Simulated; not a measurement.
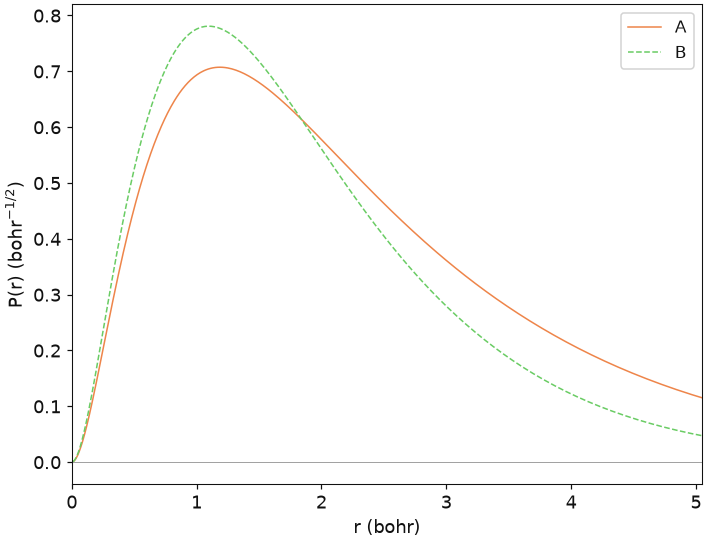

Atomic carbon (C) was computed in two configurations: [He] 2s2 2p1 5p1; [He] 2s2 2p2. Theory: non-relativistic Kohn-Sham, BLYP, spin-unpolarised, spherical densities, point nucleus (computed with the in-house radial solver).

The plot shows P(r) = r R(r) of the 2p orbital in both runs.

> Which curve belongs to which run?

A is [He] 2s2 2p2 (⟨r⟩ = 1.80 bohr, eigenvalue −5.24 eV); B is [He] 2s2 2p1 5p1 (⟨r⟩ = 1.51 bohr, eigenvalue −15.6 eV). The orbital is smaller where the other electrons screen the nucleus less.

Run times: of two timed runs behind this, the shorter took 0.03 s of wall time and the longer 0.31 s, on one thread (processor not recorded).
